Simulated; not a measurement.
# Second-order optical response of CdHSCl (model structure)

How strongly does CdHSCl (model structure) double the frequency of light? The cell was made here by substitution or stacking, whether or not such a phase is known. The cell given below was relaxed beforehand with the program.

Calculated with an electronic-structure code; DFT, PBE, plane-wave PAW, default files, scalar-relativistic, independent-particle optical response without local fields.

## 1. The starting structure

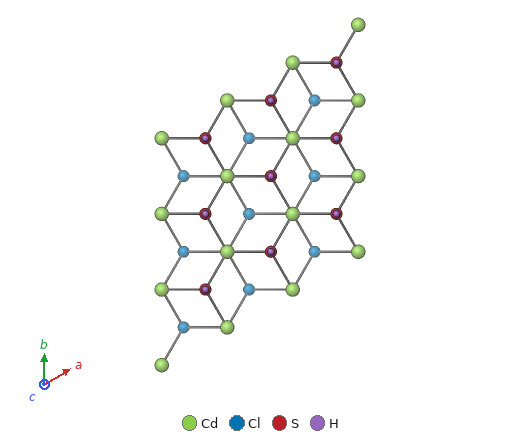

The cell as given, from above (cadmium green, chlorine blue, sulfur red, hydrogen purple). 3×3×1 cells are drawn. Some periodic images of atoms are drawn too.

The cell holds 4 atoms: 1 Cd, 1 Cl, 1 S and 1 H. Cell: a = 4.091 Å, b = 4.091 Å, c = 31.394 Å, α = 90.0°, β = 90.0°, γ = 60.0°. All O replaced by S in a single layer of CdHClO. Vacuum lies along c.

## 2. Ground state and bands

First the ground state: is it a metal or has it a gap?

This step: DFT, PBE, plane-wave PAW, default files, scalar-relativistic, ground state.

File input.yaml:

```yaml
crystal:
  lattice:
    - [4.0905983873, 0.0, 0.0]
    - [2.0452991936, 3.5425621201, 0.0]
    - [0.0, 0.0, 31.3942088493]
  atoms:
    - { symbol: Cd, position: [0.0, 0.0, 0.2969849779] }
    - { symbol: Cl, position: [0.3333333333, 0.3333333333, 0.2521567486] }
    - { symbol: S, position: [0.6666666667, 0.6666666667, 0.3365118292] }
    - { symbol: H, position: [0.6666666667, 0.6666666667, 0.3795990487] }
  periodic: [true, true, false]
kpoints:
  mp_grid: { grid: [8, 8, 1] }
  band_path:
    path:
      - [0.0, 0.0, 0.0]
      - [0.0, -0.5, 0.0]
      - [0.33333333, -0.33333333, 0.0]
      - [0.0, 0.0, 0.0]
    npoints: 20
scf:
  occupations: { method: fermi_dirac, width: 0.05 }
  n_extra_bands: 8
hamiltonian:
  xc: pbe
  pseudopotentials: { kind: paw }
output:
  forces: true
  stress: true
  populations: true
  write_bands: true
```

Started as:

```sh
$ dft run input.yaml --threads 4 --pin off --max-ram 8192MiB --backend cpu --events-out ev --progress --plain --runs-dir out
```

Numbers of over 12 decimals in the logs are rounded to 6 here.

Log:

```text
[...]
Crystal: 4 atoms, lattice volume = 454.940 Å³
Basis set: ecut = 420 eV, 8841 PW (Γ), exchange–correlation on 60×60×432 points (8 copies of the dense FFT grid, shifted against one another)
Bands: 25, of which v1, the nominal top of the filled ones, is band 17 counted from 1 (16 counted from 0)
[...]
Space group: P3m1 (ITA 156), of the structure as read, at distance tolerance 7.7e-5 Å
k-points: 10 of 64 (time reversal used)
[...]
preconditioner: auto → none  [insulator: Δε(μ)=2.887 eV  Ē_g=12.156 eV  σ=0.050 eV  W_gap=1.00  n_scr=16 (ndim 8)  ℏωp=8.9 eV  f_vac=0.796  D(μ)=0.00/eV (n_scr^D=0)  ε∞_Penn≈1.5]
[...]
SCF 1 converged in 8 iterations: F = -10254.131198 eV  dr2 = 9.77e-9
[...]
SCF converged after 8 iterations
Free energy (F): -10254.131198 eV
[...]
Fermi energy:    -4.762232 eV
[...]
```

Wall time 12 s (4 threads of Arm Neoverse V2, shared host); peak memory 0.86 GiB.

This step gave:

* free energy: -10254.1312 eV
* Fermi energy: -4.762 eV
* gap by band count: 2.802 eV
* electrons: 34
* symmetry operations: 6
* gap on the k-mesh: 2.802 eV
* gap on the path: 2.802 eV
* least direct gap on the path: 2.802 eV

There is a gap, 2.80 eV on the path. The cell is left with forces up to 0.01 eV/Å after its relaxation.

## 3. Spectrum

With the density converged, the vertical transitions are summed over the zone.

This step: DFT, PBE, plane-wave PAW, default files, scalar-relativistic, independent-particle optical response without local fields.

input.yaml, the sections that differ from step 2:

```yaml
kpoints:
  mp_grid: { grid: [8, 8, 1] }
scf:
  occupations: { method: fixed }
output:
  optics:
    e_range: [0, 15]
    de: 0.05
    sigma: 0.05
    nscf_kmesh: { grid: [15, 15, 1] }
    bands: { spectra_wanted_up_to: 15 }
# crystal, hamiltonian: as in step 2
```

Log:

```text
[...]
Crystal: 4 atoms, lattice volume = 454.940 Å³
Basis set: ecut = 420 eV, 8841 PW (Γ)
Bands: 21, of which v1, the nominal top of the filled ones, is band 17 counted from 1 (16 counted from 0)
Symmetry: 6 space group operations
[...]
k-points: 10 of 64 (time reversal used)
[...]
SCF iter   1: F=—  HF=-10254.131671 eV  |F-HF|=—  |Δ(HF+E_count)|=         —  Δρ=9.12e-4  dr2=1.89e-2  ethr=1.77e-3  ⟨swp⟩=6.6  Hψ=1087  notcnv=0  defer=20
[...]
SCF iter  11: F=-10254.131247 eV  HF=-10254.131247 eV  |F-HF|=1.82e-12  |Δ(HF+E_count)|=  9.46e-11  Δρ=3.06e-8  dr2=4.02e-12  ethr=1.00e-12  ⟨swp⟩=14.3  Hψ=1451  notcnv=0
SCF 1 converged in 11 iterations: F = -10254.131247 eV  dr2 = 4.02e-12
[...]
NSCF: frozen V_eff on 27 k-points
[...]
output.optics: what the bands over the 85 summed would add to eps1, eps2 and the energy-loss function is held between a lower and an upper bound (6 Lanczos steps). eps1, eps2 and their loss function (loss_summed_bands) are given on every row as the summed bands alone make them. Along an axis, on a row where the two bounds hold the loss function to about 1 % of the greater of itself and 0.5 % of |1/eps|, its cell (loss_completed) is given, with the completed eps1 and eps2 that it is formed of (a cell that is left empty reads nan in the table and null in the record). The two bounds hold it so along every axis on all 301 rows up to 15.000 eV. [rest of the remark cut]
SCF converged after 11 iterations
Free energy (F): -10254.131247 eV
[...]
Internal energy: -10254.131247 eV  (E = F + TS)
E sigma→0 (E₀):  -10254.131247 eV
Fermi energy:    -6.216004 eV
[...]
--- Band table (eV; the first three rows and the last of 10) ---
  k-point 0: bands = [... 13 lower, -7.2379, -7.2379, -6.2160, -6.2160, -3.4140, -1.7653 (-1.7658°), -1.6694, -0.8634]
  k-point 1: bands = [... 13 lower, -7.4875, -7.3530, -6.5775, -6.2425, -3.0207 (-3.0207°), -1.6098 (-1.6106°), -1.2723, -0.7052]
  k-point 2: bands = [... 13 lower, -7.7468, -7.6311, -7.0708, -6.2901, -2.3786 (-2.3786°), -1.5218 (-1.5218°), -0.5264, -0.1834]
  k-point 9: bands = [... 13 lower, -8.4747, -7.9617, -7.5417, -6.5837, -1.7101, -0.8636, 0.7711, 1.2316]
  ° read free of the cell's end (the report's vacuum.weakly_bound_levels)
```

Run time: 96 s. Hardware: 4 threads; peak memory 1.6 GiB.

The column dr2 measures how far the density is from self-consistency, as an energy; F and HF (Harris–Foulkes) agree once it is small.

This step gave:

* static polarisability along x: 1.623 Å
* onset (0.5 % absorbance, or the direct gap if higher): 2.812 eV
* strongest absorbance peak: 5.712 eV
* peak absorbance: 16.85 %
* least direct gap on the mesh: 2.802 eV
* bands summed: 85
* spectra valid up to: 20.41 eV
* program's estimate of the k-sum error in Im epsilon: 0.09 %
* electrons in the f-sum: 15.85

The absorbance of the free sheet, E ∥ x or y has structure finer than the step of the table below, so its rows give means over 1 eV, whole bins alone (the curve runs from 0 to 15 eV). Peaks (eV: height): 5.7: 16.7, 6.5: 12.6, 7.1: 9.46, 7.6: 9.63, 8.9: 11.1, 10.1: 9.77, 10.9: 9.94.

Absorbance of the free sheet, E ∥ x or y against photon energy; means over each step:

```
photon energy (eV)  absorbance of the free sheet, E ∥ x or y (%)
                 2                                             0
                 3                                         0.522
                 4                                          2.36
                 5                                          5.78
                 6                                          10.3
                 7                                          8.17
                 8                                          7.83
                 9                                          8.09
                10                                          7.77
                11                                          7.66
                12                                          6.30
                13                                          6.56
                14                                          5.00
```

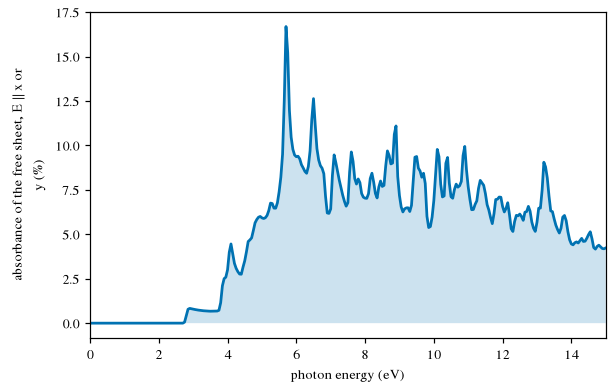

Absorbance of the free sheet, E ∥ x or y, plotted against photon energy.

## 4. Second-order susceptibility

Perturbation theory gives the static χ(2) as a third derivative of the energy, with local fields and without empty bands; it vanishes with a centre of inversion.

This step: DFT, PBE, plane-wave PAW, default files, scalar-relativistic, static second-order response by perturbation theory.

input.yaml, as its differences from that of step 3:

```diff
@@ -18,8 +18,3 @@
   pseudopotentials: { kind: paw }
-output:
-  optics:
-    e_range: [0, 15]
-    de: 0.05
-    sigma: 0.05
-    nscf_kmesh: { grid: [15, 15, 1] }
-    bands: { spectra_wanted_up_to: 15 }
+dielectric:
+  raman: true
```

Log:

```text
[...]
Crystal: 4 atoms, lattice volume = 454.940 Å³
Basis set: ecut = 420 eV, 8841 PW (Γ), exchange–correlation on 60×60×432 points (8 copies of the dense FFT grid, shifted against one another)
Bands: 21, of which v1, the nominal top of the filled ones, is band 17 counted from 1 (16 counted from 0)
[...]
k-points: 21 of 64 (irreducible under 2 space group operations, time reversal used)
[...]
SCF 1 converged in 10 iterations: F = -10254.131198 eV  dr2 = 6.61e-11
[...]
DFPT response loops at Γ: preconditioner auto → none (the input reference at scf.mixing.eps_inf says where Resta's filter doesn't serve); β = 0.50; Broyden in place of MSR1
[...]
Bands: 18, of which v1, the nominal top of the filled ones, is band 17 counted from 1 (16 counted from 0)
k-points: 20 of 64 (irreducible under 2 space group operations, time reversal used)
[...]
SCF 1 converged in 7 iterations: F = -10254.124556 eV  dr2 = 4.21e-11
[...]
SCF converged after 10 iterations
Free energy (F): -10254.131198 eV
[...]
Fermi energy:    -6.216058 eV
[...]
ε∞ (high-frequency dielectric tensor):
[...]
α∞ (the layer's polarisability for a field applied outside it; Å, Gaussian; ε∞ is over the cell's 31.394 Å):
[...]
solved inside a basis spanned on kpoints, on 8×8×1 k-points: ε∞ is read to err by 2.5e-3, Z* by 2.2e-2 e (field_mesh: kpoints solves on kpoints); Z* is corrected for what the basis lacks
[...]
```

The job ended after 4.8 min (4 threads; peak memory 1.9 GiB; 14 min of CPU time).

Read-outs, printed or worked out from the files:

| Quantity | Value |
| --- | --- |
| largest chi(2) component at low energy | 3.752 nm pm/V |

Static second-order susceptibility; symmetry ties some of these components together, cell value times cell height. Chi2, by row:

```
component  χ(2) (nm·pm/V)
      xxy           -3.75
      xxz           -1.32
      yyy            3.75
      yyz           -1.32
      zzz            -0.3
```

## 5. Outcome

| Property | Result |
| --- | --- |
| gap on the path | 2.80 eV |
| least direct gap on the path | 2.80 eV |
| static polarisability along x | 1.62 Å |
| onset (0.5 % absorbance, or the direct gap if higher) | 2.81 eV |
| strongest absorbance peak | 5.71 eV |
| peak absorbance | 16.8 % |
| largest chi(2) component at low energy (second-order susceptibility) | 3.75 nm pm/V |

What this shows: The largest component at low energy is 3.75 nm pm/V. In the base spectrum excitons and phonon-assisted transitions are missing, and so are local fields; PBE gaps are as a rule too small, which pulls the onset down and the polarisability up. In the base run ε includes the program's bounded estimate of what the bands above those summed add. In the base run the cell is 31.4 Å high, and the in-plane polarisability is (ε − 1) times that height over 4π; a run in another cell uses its own height.

[Logs are printed without paths, hosts, clocks, repeated set-up lines and the standing remarks that a program may print on its own settings, such as how far it seeks lower states.]

[Hosts, paths, dates, database ids (printed as entryN), source tags and the programs' standing remarks are cut or masked in the printed files.]
